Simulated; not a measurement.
**Single-point calculation of Sn**

The run: single-point calculation of Sn (2 atoms in the cell). Method and program: DFT, PBEsol, PAW with the program's default frozen-core files, scalar-relativistic; levels and slopes on a fine mesh, independent-particle optical spectra, no spin polarisation.

The structure derives from an entry of the Crystallography Open Database. It belongs to a series of runs on one base structure; here: PAW files in place of LAPW. Figures and captions count atoms from 1; the log counts them from 0 in places.

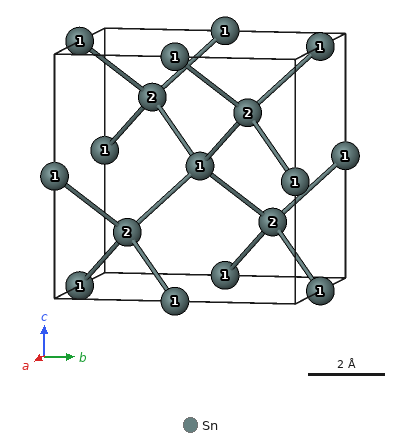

*The structure (ball-and-stick view of the cell 4 times as large as that of the calculation, set on its symmetry axes, seen slightly off an axis; atoms are numbered from 1 in the order of the input).*

Near neighbours in the crystal (not all of them lie inside the picture): Sn has 4 Sn at 2.83 Å.

## Summary

```tsv
quantity	value
outcome	converged
space group (tolerance 0.01 Å)	Fd-3m (227)
electrons treated	28
free energy	−11899.5060 eV
Fermi energy	7.336 eV
pressure	0.00 GPa
largest force (length of the vector)	under 0.001 eV/Å
hardware	1 thread of Intel Xeon (Sapphire Rapids), 64 GiB of memory available, shared host
wall time	2.5 min
peak memory	1.3 GiB
```

## Remarks

Warnings of the run: the optical spectrum is taken on partly filled bands.

## Input
```yaml
crystal:
  lattice:
    - [0.0, 3.27053386178, 3.27053386178]
    - [3.27053386178, 0.0, 3.27053386178]
    - [3.27053386178, 3.27053386178, 0.0]
  atoms:
    - { symbol: Sn, position: [0.5, 0.5, 0.5] }
    - { symbol: Sn, position: [0.75, 0.75, 0.75] }
kpoints:
  mp_grid: { grid: [10, 10, 10] }
scf:
  occupations: { method: fermi_dirac, width: 0.05 }
hamiltonian:
  xc: pbesol
  pseudopotentials: { kind: paw }
output:
  forces: true
  stress: true
  eigenvalues: true
  eigenstates:
    nscf_kmesh: { grid: [16, 16, 16] }
    de_dk: true
    e_range: [-14, 14]
  optics:
    e_range: [0, 20]
    de: 0.2
    sigma: 0.2
    bands: { spectra_wanted_up_to: 20 }
    nscf_kmesh: { grid: [16, 16, 16] }
    drude_damping: 0.05
checkpoint:
  write: ck
  write_wavefunctions: false
```

Launched with:
```bash
dft run input.yaml --threads 1 --pin off --max-ram 3072MiB --backend cpu --events-out ev --progress --plain --runs-dir out
```

## Output
```
Engine: dft, x86_64-unknown-linux-gnu
Pseudopotentials: kind: paw
Pseudopotential: Sn, paw, valence charge 14, recommended cutoff 420 eV (normal), Sn.paw
Functional definition: PBEsol
  exchange = pbesol_x
  correlation = pbesol_c
Crystal: 2 atoms, lattice volume = 69.966 Å³
Basis set: ecut = 420 eV, 1363 PW (Γ), exchange–correlation on 64×64×64 points (8 copies of the dense FFT grid, shifted against one another)
Bands: 18, of which v1, the nominal top of the filled ones, is band 14 counted from 1 (13 counted from 0)
Symmetry: 48 space group operations
Space group: Fd-3m (ITA 227), of the structure as read, at distance tolerance 4.1e-5 Å
k-points: 47 of 1000
Non-local potential: Sn, projectors of the file, l = 0: 2, l = 1: 2, l = 2: 2, l = 3: 2
PAW form: soft (Blöchl's): semilocal exchange-correlation on the pseudo side does not see the compensation charge
PAW frozen core: Sn, regenerated for the run's functional, and the local potential with it (the file was generated under x = pbe(κ = 0.804, μ = 0.2195149727645171), c = pbe(β = 0.06672455060314922))
PAW one-centre angular grid: Sn, 590 points (default); XC on 64 Gauss nodes
Initial density: superposition of atomic densities (neutral atoms: chi_scale 0, normalization atom), corrected by the library's trained network
Initial wavefunctions: pseudopotential atomic-orbital guess
Functional: x = pbesol(κ = 0.804, μ = 0.12345679012345678), c = pbesol(β = 0.046)
SCF iter   1: F=—  HF=-11899.508816 eV  |F-HF|=—  |Δ(HF+E_count)|=         —  Δρ=2.49e-3  dr2=4.75e-3  ethr=1.77e-3  ⟨swp⟩=6.1  Hψ=4515  notcnv=0
preconditioner: auto → Kerker (q_TF=auto, 2.342 Å⁻¹)  [metal: Δε(μ)=0.128 eV  Ē_g=19.920 eV  σ=0.050 eV  W_gap=0.43  n_scr=14 (ndim 8)  ℏωp=23.5 eV  f_vac=0.099  D(μ)=0.30/eV (n_scr^D=0)]
SCF iter   2: F=—  HF=-11899.506045 eV  |F-HF|=—  |Δ(HF+E_count)|=   2.77e-3  Δρ=1.51e-3  dr2=2.33e-3  ethr=1.70e-5  ⟨swp⟩=1.4  Hψ=1296  notcnv=0
SCF iter   3: F=—  HF=-11899.505866 eV  |F-HF|=—  |Δ(HF+E_count)|=   1.79e-4  Δρ=5.67e-4  dr2=3.26e-4  ethr=8.34e-6  ⟨swp⟩=2.0  Hψ=1504  notcnv=0
SCF iter   4: F=—  HF=-11899.506010 eV  |F-HF|=—  |Δ(HF+E_count)|=   1.44e-4  Δρ=5.41e-4  dr2=2.44e-4  ethr=1.16e-6  ⟨swp⟩=2.0  Hψ=1504  notcnv=0
SCF iter   5: F=—  HF=-11899.505960 eV  |F-HF|=—  |Δ(HF+E_count)|=   5.03e-5  Δρ=7.65e-5  dr2=4.18e-6  ethr=8.73e-7  ⟨swp⟩=2.0  Hψ=1504  notcnv=0
SCF iter   6: F=—  HF=-11899.505969 eV  |F-HF|=—  |Δ(HF+E_count)|=   9.13e-6  Δρ=1.84e-5  dr2=2.31e-7  ethr=1.49e-8  ⟨swp⟩=2.1  Hψ=1477  notcnv=0
SCF iter   7: F=—  HF=-11899.505970 eV  |F-HF|=—  |Δ(HF+E_count)|=   8.42e-7  Δρ=2.64e-6  dr2=5.07e-9  ethr=8.26e-10  ⟨swp⟩=3.0  Hψ=1521  notcnv=0
SCF iter   8: F=—  HF=-11899.505970 eV  |F-HF|=—  |Δ(HF+E_count)|=   2.25e-8  Δρ=9.15e-7  dr2=4.45e-10  ethr=1.81e-11  ⟨swp⟩=2.0  Hψ=1507  notcnv=0
SCF iter   9: F=—  HF=-11899.505970 eV  |F-HF|=—  |Δ(HF+E_count)|=  1.60e-10  Δρ=1.70e-7  dr2=1.59e-11  ethr=1.59e-12  ⟨swp⟩=2.0  Hψ=1506  notcnv=0
SCF iter  10: F=-11899.505970 eV  HF=-11899.505970 eV  |F-HF|=5.46e-12  |Δ(HF+E_count)|=  7.28e-12  Δρ=1.17e-8  dr2=5.86e-14  ethr=1.00e-12  ⟨swp⟩=6.1  Hψ=3874  notcnv=0
SCF 1 converged in 10 iterations: F = -11899.505970 eV  dr2 = 5.86e-14
  greatest PAW one-centre occupation: 0.991 electrons in one spin orbital (limit 2), on the Sn atom at site 1 (counted from 0), in its partial waves of l = 2
```

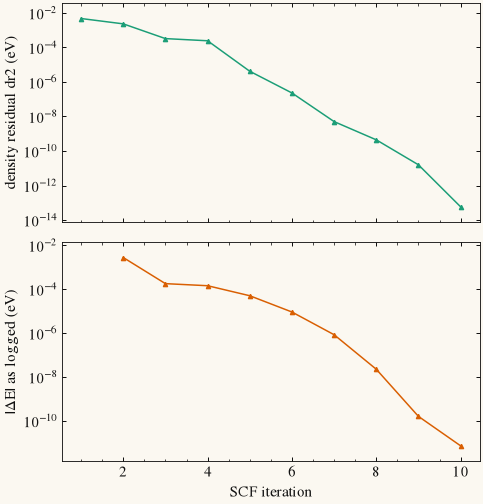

*Convergence of the self-consistent field: density residual dr2 and size of the energy change against the SCF iteration.*

The residual falls at every step.

```
NSCF: frozen V_eff on 145 k-points
Optics k sum: 0 of 145 k-points
Optics k sum: 8 of 145 k-points
Optics k sum: 15 of 145 k-points
Optics k sum: 22 of 145 k-points
Optics k sum: 29 of 145 k-points
Optics k sum: 37 of 145 k-points
Optics k sum: 44 of 145 k-points
Optics k sum: 51 of 145 k-points
Optics k sum: 58 of 145 k-points
Optics k sum: 66 of 145 k-points
Optics k sum: 73 of 145 k-points
Optics k sum: 80 of 145 k-points
Optics k sum: 87 of 145 k-points
Optics k sum: 95 of 145 k-points
Optics k sum: 102 of 145 k-points
Optics k sum: 109 of 145 k-points
Optics k sum: 116 of 145 k-points
Optics k sum: 124 of 145 k-points
Optics k sum: 131 of 145 k-points
Optics k sum: 138 of 145 k-points
Optics k sum: 145 of 145 k-points
Optics k sum: 0 of 145 k-points
Optics k sum: 8 of 145 k-points
Optics k sum: 15 of 145 k-points
Optics k sum: 22 of 145 k-points
Optics k sum: 29 of 145 k-points
Optics k sum: 37 of 145 k-points
Optics k sum: 44 of 145 k-points
Optics k sum: 51 of 145 k-points
Optics k sum: 58 of 145 k-points
Optics k sum: 66 of 145 k-points
Optics k sum: 73 of 145 k-points
Optics k sum: 80 of 145 k-points
Optics k sum: 87 of 145 k-points
Optics k sum: 95 of 145 k-points
Optics k sum: 102 of 145 k-points
Optics k sum: 109 of 145 k-points
Optics k sum: 116 of 145 k-points
Optics k sum: 124 of 145 k-points
Optics k sum: 131 of 145 k-points
Optics k sum: 138 of 145 k-points
Optics k sum: 145 of 145 k-points
Optics k sum: 0 of 145 k-points
Optics k sum: 8 of 145 k-points
Optics k sum: 15 of 145 k-points
Optics k sum: 22 of 145 k-points
Optics k sum: 29 of 145 k-points
Optics k sum: 37 of 145 k-points
Optics k sum: 44 of 145 k-points
Optics k sum: 51 of 145 k-points
Optics k sum: 58 of 145 k-points
Optics k sum: 66 of 145 k-points
Optics k sum: 73 of 145 k-points
Optics k sum: 80 of 145 k-points
Optics k sum: 87 of 145 k-points
Optics k sum: 95 of 145 k-points
Optics k sum: 102 of 145 k-points
Optics k sum: 109 of 145 k-points
Optics k sum: 116 of 145 k-points
Optics k sum: 124 of 145 k-points
Optics k sum: 131 of 145 k-points
Optics k sum: 138 of 145 k-points
Optics k sum: 145 of 145 k-points
Optics k sum: 0 of 145 k-points
Optics k sum: 8 of 145 k-points
Optics k sum: 15 of 145 k-points
Optics k sum: 22 of 145 k-points
Optics k sum: 29 of 145 k-points
Optics k sum: 37 of 145 k-points
Optics k sum: 44 of 145 k-points
Optics k sum: 51 of 145 k-points
Optics k sum: 58 of 145 k-points
Optics k sum: 66 of 145 k-points
Optics k sum: 73 of 145 k-points
Optics k sum: 80 of 145 k-points
Optics k sum: 87 of 145 k-points
Optics k sum: 95 of 145 k-points
Optics k sum: 102 of 145 k-points
Optics k sum: 109 of 145 k-points
Optics k sum: 116 of 145 k-points
Optics k sum: 124 of 145 k-points
Optics k sum: 131 of 145 k-points
Optics k sum: 138 of 145 k-points
Optics k sum: 145 of 145 k-points
NSCF: frozen V_eff on 145 k-points
output.optics: what the bands over the 52 summed would add to eps1, eps2 and the energy-loss function is held between a lower and an upper bound (6 Lanczos steps). eps1, eps2 and their loss function (loss_summed_bands) are given on every row as the summed bands alone make them. Along an axis, on a row where the two bounds hold the loss function to about 1 % of the greater of itself and 0.5 % of |1/eps|, its cell (loss_completed) is given, with the completed eps1 and eps2 that it is formed of (a cell that is left empty reads nan in the table and null in the record). The two bounds hold it so along every axis on all 100 rows up to 20.000 eV. The run works to bound the rows up to 20.000 eV and no higher ones: a peak of the loss function over that energy may be left empty with no warning. To have the run work for it, set output.optics.bands.spectra_wanted_up_to to a higher energy. perfect_screening_sum, loss_f_sum_n_eff and, beside carriers, perfect_screening_limit are those of loss_summed_bands: over the bounded function the two sums would run over rows that are not all bounded, and lack what the bands left out lay past the top of the energy grid. Bounded is said of the bands left out alone, which are those that the basis at basis.ecutwfc holds: it says nothing of that cutoff, of the k-point mesh, of what the sum inside its cells errs by (eps2_relative_error), of the factors of all_electron_strengths, nor of how far the SCF is converged. The bands left out are taken at the k-points, and what their mean over the points' cells stands off that by is in neither bound: the run's estimate of it, which the test of a row counts in, is 0.03 % of |eps| at the most among the values given; where the mean stood off by over 0.5 % the points' spread read 0.1 to 3 times that
SCF converged after 10 iterations
Free energy (F): -11899.505970 eV
Harris-Foulkes:  -11899.505970 eV  (|F-HF|=5.46e-12)
Internal energy: -11899.503614 eV  (E = F + TS)
E sigma→0 (E₀):  -11899.504792 eV
Entropy (-TS):   -0.002356 eV (-1.178 meV/atom)
Fermi energy:    7.336467 eV
--- Per-component energies (eV) ---
  E_band       = -258.269319
  E_kinetic    = 374.977805
  E_local      = -2333.869771  (includes V_loc(G=0)·N_el)
  E_nonlocal   = -60.447175
  E_hartree    = 1333.800686
  E_xc         = -757.334773
  E_vxc        = -192.605573  (∫ρ·V_xc dr)
  E_paw        = -8132.912175  (= ΣΔE_a)
  E_vpaw       = -713.925967  (= ΣTr[D̂ρ^β])
  E_aug_tail   = -0.000001  (compensation charges beyond the density's cutoff)
  E_ewald      = -2324.287889
  E_core_change = 0.569680  (= ΣΔE_core)
  E_smearing   = -0.002356  (= −TS)
  E_closure    = 0.000000  (closes the sum)
  Σ components = -11899.505970   (vs F -11899.505970, Δ=0.00e0)
--- Forces (eV/Å), atoms counted from 1 ---
  atom   1  Sn     0.00000000     0.00000000     0.00000000
  atom   2  Sn     0.00000000    -0.00000000    -0.00000000
  max |Σ_I F_I| component: 4.63e-17 eV/Å
--- Stress (GPa, compression-positive) ---
       -0.003495      -0.000000      -0.000000
        0.000000      -0.003495      -0.000000
        0.000000       0.000000      -0.003495
  P = ⅓ Tr σ = -0.0035 GPa (-0.035 kbar)
--- Band table (eV; the first three rows and the last of 47) ---
  k-point 0: bands = ["-14.2013", "-14.2013", "-14.2013", "-14.1436", "-14.1436", "-13.8516", "-13.8516", "-13.8516", "-13.8447", "-13.8447", "-3.0951", "6.5229", "7.4645", "7.4645", "7.4645", "9.5247", "9.5247", "9.5247"]
  k-point 1: bands = ["-14.2083", "-14.2083", "-14.1990", "-14.1338", "-14.1338", "-13.8683", "-13.8683", "-13.8545", "-13.8297", "-13.8297", "-3.0004", "5.4973", "7.2759", "7.2759", "7.8593", "9.7680", "9.7680", "9.9190"]
  k-point 2: bands = ["-14.2202", "-14.2202", "-14.1927", "-14.1152", "-14.1152", "-13.8866", "-13.8866", "-13.8624", "-13.8154", "-13.8154", "-2.7226", "4.0429", "6.9110", "6.9110", "7.7671", "10.2228", "10.2228", "11.0538"]
  k-point 46: bands = ["-14.2648", "-14.2648", "-14.0738", "-14.0738", "-13.9985", "-13.9985", "-13.9550", "-13.9550", "-13.7653", "-13.7653", "-0.0250", "-0.0250", "4.4602", "4.4602", "10.1085", "10.1085", "12.0107", "12.0107"]
--- Fermi surface from the table of eigenstates, both spin states counted (twice the sheets' area in a run without spin) ---
  How far the three rows differ hints at the mesh's error and does not bound it.
  reading                E - E_F (eV)   area (Å⁻²)  resistivity times mean free path along x, y, z (Ω·m²), under one mean free path over the surface
  by tetrahedra                0.0555        0.686  4.4559e-14  4.4559e-14  4.4559e-14
  by the states' slopes        0.0386        1.460  2.0943e-14  2.0943e-14  2.0943e-14
  on every second point  not read: on its mesh, or on one of the eight of every second point, the electrons fill whole bands (an insulator's do; a metal wants a denser output.eigenstates.nscf_kmesh)
```
